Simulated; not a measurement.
## SrCl2 (Fm-3m): the host for defect calculations

Aim: the runs on the perfect crystal SrCl2 (Fm-3m) that a defect calculation needs first.

Program: an electronic-structure code. Level of theory: plane-wave PAW DFT, PBEsol; relaxation of the defect-free supercell from random displacements, a test of the host's stability. Results are calculated unless marked as measured.

## (1) The starting structure

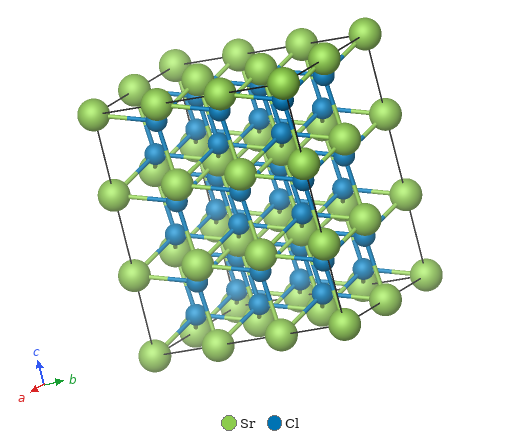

The starting structure, seen slightly off an axis (strontium green, chlorine blue). Some periodic images of atoms are drawn too.

The cell holds 54 atoms: 18 Sr and 36 Cl. Cell: a = 9.769 Å, b = 14.653 Å, c = 14.653 Å, α = 60.0°, β = 60.0°, γ = 60.0°.

## (2) Defect free supercell relaxed from displaced atoms

The input displaces the atoms at random before the relaxation, so that it can leave a symmetric saddle if there is one.

The input, pristine.rattled/input.yaml:

```yaml
crystal:
  lattice:
    - [0.0, 6.9076592314, 6.9076592314]
    - [10.3614888471, 0.0, 10.3614888471]
    - [10.3614888471, 10.3614888471, 0.0]
  atoms:
    - { symbol: Sr, position: [0.0, 0.0, 0.0] }
    - { symbol: Cl, position: [0.375, 0.25, 0.25] }
    - { symbol: Cl, position: [0.125, 0.0833333333, 0.0833333333] }
    - { symbol: Sr, position: [0.0, 0.0, 0.3333333333] }
    - { symbol: Cl, position: [0.375, 0.25, 0.5833333333] }
    - { symbol: Cl, position: [0.125, 0.0833333333, 0.4166666667] }
    - { symbol: Sr, position: [0.0, 0.0, 0.6666666667] }
    - { symbol: Cl, position: [0.375, 0.25, 0.9166666667] }
    - { symbol: Cl, position: [0.125, 0.0833333333, 0.75] }
    - { symbol: Sr, position: [0.0, 0.3333333333, 0.0] }
    - { symbol: Cl, position: [0.375, 0.5833333333, 0.25] }
    - { symbol: Cl, position: [0.125, 0.4166666667, 0.0833333333] }
    - { symbol: Sr, position: [0.0, 0.3333333333, 0.3333333333] }
    - { symbol: Cl, position: [0.375, 0.5833333333, 0.5833333333] }
    - { symbol: Cl, position: [0.125, 0.4166666667, 0.4166666667] }
    - { symbol: Sr, position: [0.0, 0.3333333333, 0.6666666667] }
    - { symbol: Cl, position: [0.375, 0.5833333333, 0.9166666667] }
    - { symbol: Cl, position: [0.125, 0.4166666667, 0.75] }
    - { symbol: Sr, position: [0.0, 0.6666666667, 0.0] }
    - { symbol: Cl, position: [0.375, 0.9166666667, 0.25] }
    - { symbol: Cl, position: [0.125, 0.75, 0.0833333333] }
    - { symbol: Sr, position: [0.0, 0.6666666667, 0.3333333333] }
    - { symbol: Cl, position: [0.375, 0.9166666667, 0.5833333333] }
    - { symbol: Cl, position: [0.125, 0.75, 0.4166666667] }
    - { symbol: Sr, position: [0.0, 0.6666666667, 0.6666666667] }
    - { symbol: Cl, position: [0.375, 0.9166666667, 0.9166666667] }
    - { symbol: Cl, position: [0.125, 0.75, 0.75] }
    - { symbol: Sr, position: [0.5, 0.0, 0.0] }
    - { symbol: Cl, position: [0.875, 0.25, 0.25] }
    - { symbol: Cl, position: [0.625, 0.0833333333, 0.0833333333] }
    - { symbol: Sr, position: [0.5, 0.0, 0.3333333333] }
    - { symbol: Cl, position: [0.875, 0.25, 0.5833333333] }
    - { symbol: Cl, position: [0.625, 0.0833333333, 0.4166666667] }
    - { symbol: Sr, position: [0.5, 0.0, 0.6666666667] }
    - { symbol: Cl, position: [0.875, 0.25, 0.9166666667] }
    - { symbol: Cl, position: [0.625, 0.0833333333, 0.75] }
    - { symbol: Sr, position: [0.5, 0.3333333333, 0.0] }
    - { symbol: Cl, position: [0.875, 0.5833333333, 0.25] }
    - { symbol: Cl, position: [0.625, 0.4166666667, 0.0833333333] }
    - { symbol: Sr, position: [0.5, 0.3333333333, 0.3333333333] }
    - { symbol: Cl, position: [0.875, 0.5833333333, 0.5833333333] }
    - { symbol: Cl, position: [0.625, 0.4166666667, 0.4166666667] }
    - { symbol: Sr, position: [0.5, 0.3333333333, 0.6666666667] }
    - { symbol: Cl, position: [0.875, 0.5833333333, 0.9166666667] }
    - { symbol: Cl, position: [0.625, 0.4166666667, 0.75] }
    - { symbol: Sr, position: [0.5, 0.6666666667, 0.0] }
    - { symbol: Cl, position: [0.875, 0.9166666667, 0.25] }
    - { symbol: Cl, position: [0.625, 0.75, 0.0833333333] }
    - { symbol: Sr, position: [0.5, 0.6666666667, 0.3333333333] }
    - { symbol: Cl, position: [0.875, 0.9166666667, 0.5833333333] }
    - { symbol: Cl, position: [0.625, 0.75, 0.4166666667] }
    - { symbol: Sr, position: [0.5, 0.6666666667, 0.6666666667] }
    - { symbol: Cl, position: [0.875, 0.9166666667, 0.9166666667] }
    - { symbol: Cl, position: [0.625, 0.75, 0.75] }
basis:
  ecutwfc: 420
  xc_grid: 2
hamiltonian:
  xc: pbesol
kpoints:
  mp_grid: { grid: [1, 1, 1], shift: [0.25, 0.25, 0.25] }
scf:
  occupations: { method: fermi_dirac, width: 0.01 }
  max_iter: 80
output:
  forces: true
relax:
  f_tol: 0.01
  max_steps: 120
  random_displacement: { amplitude: 0.08, seed: 5034 }
checkpoint:
  write: "../pristine.rattled.run"
  compress: false
  write_wavefunctions: false
  write_every: 100000
```

Run with:

```bash
> dft run input.yaml --threads 4 --pin off --max-ram 7536MiB --backend cpu --events-out ev --progress --plain --runs-dir out
```

Numbers of over 12 decimals in the logs are rounded to 6 here.

What it wrote:

```text
[... repeated set-up lines and file paths are left out, and long positions are rounded to six places ...]
Engine: dft, aarch64-unknown-linux-gnu
Pseudopotentials: kind: paw
Pseudopotential: Sr, paw, valence charge 10, recommended cutoff 420 eV (normal), Sr.paw
Pseudopotential: Cl, paw, valence charge 7, recommended cutoff 420 eV (normal), Cl.paw
Functional definition: PBEsol
  exchange = pbesol_x
  correlation = pbesol_c
Crystal: 54 atoms, lattice volume = 1483.219 Å³
Basis set: ecut = 420 eV, 29085 PW (Γ), exchange–correlation on 144×200×200 points (8 copies of the dense FFT grid, shifted against one another)
Bands: 270, of which v1, the nominal top of the filled ones, is band 216 counted from 1 (215 counted from 0)
Symmetry: 1 space group operations
k-points: 1
Non-local potential: Sr, projectors of the file, l = 0: 3, l = 1: 2, l = 2: 2
Non-local potential: Cl, projectors of the file, l = 0: 2, l = 1: 2, l = 2: 2
PAW form: soft (Blöchl's): semilocal exchange-correlation on the pseudo side does not see the compensation charge
PAW frozen core: Sr, regenerated for the run's functional, and the local potential with it (the file was generated under x = pbe(κ = 0.804, μ = 0.219515), c = pbe(β = 0.066725))
PAW frozen core: Cl, regenerated for the run's functional, and the local potential with it (the file was generated under x = pbe(κ = 0.804, μ = 0.219515), c = pbe(β = 0.066725))
PAW one-centre angular grid: Sr, 110 points (default); XC on 64 Gauss nodes
PAW one-centre angular grid: Cl, 110 points (default); XC on 64 Gauss nodes
Initial density: superposition of atomic densities (neutral atoms: chi_scale 0, normalization atom), corrected by the library's trained network
Initial wavefunctions: pseudopotential atomic-orbital guess
Functional: x = pbesol(κ = 0.804, μ = 0.123457), c = pbesol(β = 0.046)
SCF iter   1: F=—  HF=-101184.095562 eV  |F-HF|=—  |Δ(HF+E_count)|=         —  Δρ=3.86e-3  dr2=3.25e-1  ethr=1.77e-3  ⟨swp⟩=13.0  Hψ=1702  notcnv=0  defer=13
preconditioner: auto → Resta (q_TF=auto, 2.221 Å⁻¹)  ε∞=3.0  [insulator: Δε(μ)=5.458 eV  Ē_g=13.675 eV  σ=0.010 eV  W_gap=1.00  n_scr=280 (ndim 8)  ℏωp=19.2 eV  f_vac=0.085  D(μ)=0.00/eV (n_scr^D=0)  ε∞_Penn≈3.0]
SCF iter   2: F=—  HF=-101184.012833 eV  |F-HF|=—  |Δ(HF+E_count)|=   8.27e-2  Δρ=1.43e-3  dr2=3.91e-2  ethr=7.52e-5  ⟨swp⟩=3.0  Hψ=432  notcnv=0  defer=47
SCF iter   3: F=—  HF=-101184.009540 eV  |F-HF|=—  |Δ(HF+E_count)|=   3.29e-3  Δρ=4.32e-4  dr2=2.05e-3  ethr=9.04e-6  ⟨swp⟩=3.0  Hψ=379  notcnv=0  defer=47
SCF iter   4: F=—  HF=-101184.011602 eV  |F-HF|=—  |Δ(HF+E_count)|=   2.06e-3  Δρ=4.95e-5  dr2=6.35e-5  ethr=4.76e-7  ⟨swp⟩=3.0  Hψ=379  notcnv=0  defer=47
SCF iter   5: F=—  HF=-101184.011764 eV  |F-HF|=—  |Δ(HF+E_count)|=   1.62e-4  Δρ=2.07e-5  dr2=1.03e-5  ethr=1.47e-8  ⟨swp⟩=2.0  Hψ=422  notcnv=0  defer=47
SCF iter   6: F=-101184.011794 eV  HF=-101184.011792 eV  |F-HF|=1.68e-6  |Δ(HF+E_count)|=   2.79e-5  Δρ=5.99e-6  dr2=1.07e-6  ethr=5.79e-10  ⟨swp⟩=5.0  Hψ=927  notcnv=0
SCF 1 converged in 6 iterations: F = -101184.011794 eV  dr2 = 1.07e-6
  greatest PAW one-centre occupation: 0.986 electrons in one spin orbital (limit 2), on the Sr atom at site 33 (counted from 0), in its partial waves of l = 0
relax step   1: F+E_penalty+E_count = -101184.01179397 eV  Δ(F+E_penalty+E_count) = +0.000e0 eV  max|allowed force component| = 4.650e-1 eV/Å  Δτ_max = 0.0000 Å  (6 SCF iters, dr2 threshold 2.50e-6 eV, accepted)
[... the SCF cycles and remarks between the steps are left out from here to the last step ...]
relax step   2: F+E_penalty+E_count = -101184.51079843 eV  Δ(F+E_penalty+E_count) = -4.990e-1 eV  max|allowed force component| = 2.539e-1 eV/Å  Δτ_max = 0.1279 Å  (6 SCF iters, dr2 threshold 1.35e-5 eV, accepted)
relax step   3: F+E_penalty+E_count = -101184.60202241 eV  Δ(F+E_penalty+E_count) = -9.122e-2 eV  max|allowed force component| = 6.272e-3 eV/Å  Δτ_max = 0.0577 Å  (5 SCF iters, dr2 threshold 4.03e-6 eV, accepted)
iter 1 solved again at ethr=8.41e-10 eV; its pass at ethr=3.10e-3 eV (dr2=3.63e-6 eV) is discarded
SCF iter   1: F=—  HF=-101184.601993 eV  |F-HF|=—  |Δ(HF+E_count)|=         —  Δρ=1.44e-5  dr2=3.63e-6  ethr=8.41e-10  ⟨swp⟩=1.0  Hψ=630  notcnv=0  defer=47
SCF iter   2: F=—  HF=-101184.602020 eV  |F-HF|=—  |Δ(HF+E_count)|=   2.65e-5  Δρ=8.84e-6  dr2=1.67e-6  ethr=8.41e-10  ⟨swp⟩=2.0  Hψ=285  notcnv=0  defer=47
SCF iter   3: F=-101184.602024 eV  HF=-101184.602023 eV  |F-HF|=1.48e-7  |Δ(HF+E_count)|=   3.68e-6  Δρ=1.40e-6  dr2=5.00e-8  ethr=2.31e-11  ⟨swp⟩=3.0  Hψ=1113  notcnv=0
SCF 4 converged in 3 iterations: F = -101184.602024 eV  dr2 = 5.00e-8
relax step   4: F+E_penalty+E_count = -101184.60202354 eV  Δ(F+E_penalty+E_count) = -1.124e-6 eV  max|allowed force component| = 6.220e-3 eV/Å  Δτ_max = 0.0000 Å  (3 SCF iters, accepted)
SCF converged after 3 iterations
Free energy (F): -101184.602024 eV
Harris-Foulkes:  -101184.602023 eV  (|F-HF|=1.48e-7)
Internal energy: -101184.602024 eV  (E = F + TS)
E sigma→0 (E₀):  -101184.602024 eV
Fermi energy:    6.026038 eV
--- Per-component energies (eV) ---
  E_band       = -2553.691500
  E_kinetic    = 10223.359335
  E_local      = -20947.463202  (includes V_loc(G=0)·N_el)
  E_nonlocal   = 4700.792269
  E_hartree    = 5713.871446
  E_xc         = -6924.687362
  E_vxc        = -7302.891035  (∫ρ·V_xc dr)
  E_paw        = -70707.846436  (= ΣΔE_a)
  E_vpaw       = -655.235489  (= ΣTr[D̂ρ^β])
  E_aug_tail   = 0.003380  (compensation charges beyond the density's cutoff)
  E_ewald      = -23247.873262
  E_core_change = 5.241809  (= ΣΔE_core)
  E_smearing   = -0.000000  (= −TS)
  E_closure    = -0.000000  (closes the sum)
  Σ components = -101184.602024   (vs F -101184.602024, Δ=0.00e0)
--- Forces (eV/Å), atoms counted from 1 ---
  atom   1  Sr     0.00046639    -0.00262287    -0.00233028
  atom   2  Cl    -0.00286647    -0.00288290     0.00096043
  atom   3  Cl    -0.00007691    -0.00102711     0.00456045
  atom   4  Sr    -0.00018469     0.00342153     0.00120620
  atom   5  Cl     0.00006681     0.00318703     0.00048985
  atom   6  Cl     0.00245455     0.00407848     0.00381291
  atom   7  Sr     0.00265443     0.00471387    -0.00299769
  atom   8  Cl     0.00021615    -0.00260330    -0.00114908
  atom   9  Cl     0.00015165    -0.00141723     0.00621964
  atom  10  Sr     0.00024657    -0.00031039    -0.00099228
  atom  11  Cl    -0.00017946    -0.00071686    -0.00209419
  atom  12  Cl     0.00026511     0.00071452    -0.00033797
  atom  13  Sr     0.00220210     0.00140323    -0.00241348
  atom  14  Cl    -0.00389851    -0.00244034    -0.00020913
  atom  15  Cl    -0.00076348     0.00479702    -0.00009731
  atom  16  Sr     0.00123678    -0.00192698     0.00077497
  atom  17  Cl    -0.00099107     0.00241405    -0.00087499
  atom  18  Cl     0.00259934    -0.00016076     0.00049682
  atom  19  Sr    -0.00156279     0.00530413     0.00039707
  atom  20  Cl     0.00063344    -0.00216659    -0.00304401
  atom  21  Cl     0.00295636     0.00035213     0.00016310
  atom  22  Sr    -0.00072977    -0.00289617    -0.00027781
  atom  23  Cl     0.00084836    -0.00006006    -0.00111882
  atom  24  Cl     0.00059672    -0.00050145     0.00067687
  atom  25  Sr    -0.00154087     0.00066495    -0.00013603
  atom  26  Cl     0.00235995    -0.00276219    -0.00194153
  atom  27  Cl    -0.00077591    -0.00017897    -0.00053427
  atom  28  Sr    -0.00039772     0.00208637    -0.00429078
  atom  29  Cl    -0.00149009     0.00043932    -0.00228269
  atom  30  Cl     0.00018704     0.00024989    -0.00163726
  atom  31  Sr     0.00054155    -0.00189735    -0.00152764
  atom  32  Cl    -0.00030931    -0.00356647    -0.00327583
  atom  33  Cl     0.00570687     0.00129650     0.00038552
  atom  34  Sr     0.00004338     0.00235775    -0.00077375
  atom  35  Cl    -0.00014553    -0.00078482    -0.00228398
  atom  36  Cl     0.00068083     0.00147563    -0.00060026
  atom  37  Sr    -0.00406059    -0.00016649     0.00126372
  atom  38  Cl     0.00068892     0.00200835    -0.00199893
  atom  39  Cl     0.00090716    -0.00052791     0.00170107
  atom  40  Sr    -0.00172240    -0.00363952     0.00147825
  atom  41  Cl    -0.00311857    -0.00191234    -0.00101886
  atom  42  Cl    -0.00060509     0.00152910     0.00219261
  atom  43  Sr     0.00126188     0.00159375    -0.00204798
  atom  44  Cl     0.00198441     0.00014218    -0.00016858
  atom  45  Cl     0.00176254    -0.00094765     0.00346405
  atom  46  Sr    -0.00200769    -0.00230352     0.00378666
  atom  47  Cl    -0.00046409    -0.00184000     0.00171785
  atom  48  Cl    -0.00037273     0.00454953     0.00186427
  atom  49  Sr    -0.00281160    -0.00166159    -0.00259206
  atom  50  Cl     0.00055189    -0.00192032     0.00106717
  atom  51  Cl     0.00086952    -0.00273603     0.00232435
  atom  52  Sr     0.00082714    -0.00043503     0.00203717
  atom  53  Cl    -0.00290900    -0.00079607    -0.00102439
  atom  54  Cl    -0.00198363     0.00102275     0.00303806
  max |Σ_I F_I| component: 7.23e-6 eV/Å
--- Relaxed structure (4 steps of the walk, 4 accepted, 0 SCFs on fresh bases) ---
  F+E_penalty+E_count = -101184.60202354 eV   max|allowed force component| = 6.220e-3 eV/Å
  atoms:
    - { symbol: Sr, position: [0.000221, -0.000140, 0.000644] }
    - { symbol: Cl, position: [0.374684, 0.249859, 0.250894] }
    - { symbol: Cl, position: [0.124966, 0.083135, 0.084151] }
    - { symbol: Sr, position: [-9.555902243105048e-5, -0.000112, 0.333909] }
    - { symbol: Cl, position: [0.374742, 0.249901, 0.583823] }
    - { symbol: Cl, position: [0.124766, 0.083260, 0.417123] }
    - { symbol: Sr, position: [-8.707316941209106e-5, 7.716263954639663e-5, 0.666992] }
    - { symbol: Cl, position: [0.375009, 0.249863, 0.917345] }
    - { symbol: Cl, position: [0.124866, 0.083066, 0.750784] }
    - { symbol: Sr, position: [5.447105455286261e-5, 0.333225, 0.000606] }
    - { symbol: Cl, position: [0.375033, 0.583249, 0.250683] }
    - { symbol: Cl, position: [0.124936, 0.416727, 0.083898] }
    - { symbol: Sr, position: [-7.683562652477383e-5, 0.333410, 0.333770] }
    - { symbol: Cl, position: [0.374776, 0.583294, 0.584174] }
    - { symbol: Cl, position: [0.124700, 0.416861, 0.417213] }
    - { symbol: Sr, position: [1.06761574020231e-6, 0.333159, 0.667374] }
    - { symbol: Cl, position: [0.374618, 0.583288, 0.917311] }
    - { symbol: Cl, position: [0.125291, 0.416472, 0.750592] }
    - { symbol: Sr, position: [-0.000519, 0.666882, 0.000501] }
    - { symbol: Cl, position: [0.375270, 0.916588, 0.250513] }
    - { symbol: Cl, position: [0.125030, 0.749904, 0.083923] }
    - { symbol: Sr, position: [7.886854899186169e-5, 0.666511, 0.334074] }
    - { symbol: Cl, position: [0.374895, 0.916617, 0.583786] }
    - { symbol: Cl, position: [0.125119, 0.749901, 0.417374] }
    - { symbol: Sr, position: [-0.000222, 0.666605, 0.667414] }
    - { symbol: Cl, position: [0.375171, 0.916634, 0.917174] }
    - { symbol: Cl, position: [0.124780, 0.750129, 0.750652] }
    - { symbol: Sr, position: [0.500094, 0.000130, 0.000450] }
    - { symbol: Cl, position: [0.874794, 0.250071, 0.250552] }
    - { symbol: Cl, position: [0.625178, 0.083410, 0.083973] }
    - { symbol: Sr, position: [0.500083, -0.000167, 0.333932] }
    - { symbol: Cl, position: [0.875281, 0.249960, 0.583783] }
    - { symbol: Cl, position: [0.625215, 0.083188, 0.417116] }
    - { symbol: Sr, position: [0.499821, -6.131880390883304e-5, 0.667195] }
    - { symbol: Cl, position: [0.875110, 0.249927, 0.917281] }
    - { symbol: Cl, position: [0.624992, 0.083472, 0.750358] }
    - { symbol: Sr, position: [0.499801, 0.333306, 0.000821] }
    - { symbol: Cl, position: [0.874816, 0.583444, 0.250410] }
    - { symbol: Cl, position: [0.624869, 0.416539, 0.084075] }
    - { symbol: Sr, position: [0.499857, 0.333252, 0.334084] }
    - { symbol: Cl, position: [0.874884, 0.583202, 0.584201] }
    - { symbol: Cl, position: [0.624834, 0.416670, 0.417416] }
    - { symbol: Sr, position: [0.500075, 0.333310, 0.667194] }
    - { symbol: Cl, position: [0.874824, 0.583167, 0.917255] }
    - { symbol: Cl, position: [0.625033, 0.416384, 0.750797] }
    - { symbol: Sr, position: [0.499709, 0.666521, 0.000800] }
    - { symbol: Cl, position: [0.874990, 0.916348, 0.250694] }
    - { symbol: Cl, position: [0.624641, 0.750092, 0.083905] }
    - { symbol: Sr, position: [0.500017, 0.666718, 0.334036] }
    - { symbol: Cl, position: [0.874759, 0.916467, 0.583987] }
    - { symbol: Cl, position: [0.625151, 0.749704, 0.417546] }
    - { symbol: Sr, position: [0.499863, 0.666465, 0.667491] }
    - { symbol: Cl, position: [0.874723, 0.916792, 0.917252] }
    - { symbol: Cl, position: [0.624590, 0.749963, 0.750817] }
```

It took 4.5 min on 4 threads of Arm Neoverse N1, shared host; peak memory 2.2 GiB.

Relaxation path:

```
step  energy less that of the first step (eV)  largest force component (eV/Å)
   1                                   0.0000                          0.4650
   2                                  -0.4990                          0.2539
   3                                  -0.5902                          0.0063
   4                                  -0.5902                          0.0062
```

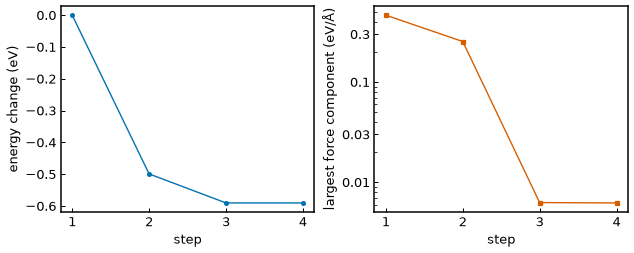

Energy and largest force along the relaxation.

The relaxation ends 11 meV an atom lower than the displaced start, with a largest force component of 0.0062 eV/Å.

## (3) What came out

```yaml
symmetric_supercell_less_the_displaced_and_relaxed_one: 0.000 eV
```

What this shows: The energy fell by 0.590 eV from the randomly displaced start; the atoms end within 0.005 Å of the sites as typed, once the mean shift is taken out. The displaced cell ends within 0.01 eV of the symmetric one, so no lower structure shows in this supercell. All at zero temperature.

[Logs are printed without paths, hosts, clocks, repeated set-up lines and the standing remarks that a program may print on its own settings, such as how far it seeks lower states.]

[Hosts, paths, dates, database ids (printed as entryN), source tags and the programs' standing remarks are cut or masked in the printed files.]

[Runs of the host that timed out are not shown.]

[For some hosts the program warned that the k-mesh of the response run may be too coarse for force constants and the static dielectric constant; such warnings are not always shown.]
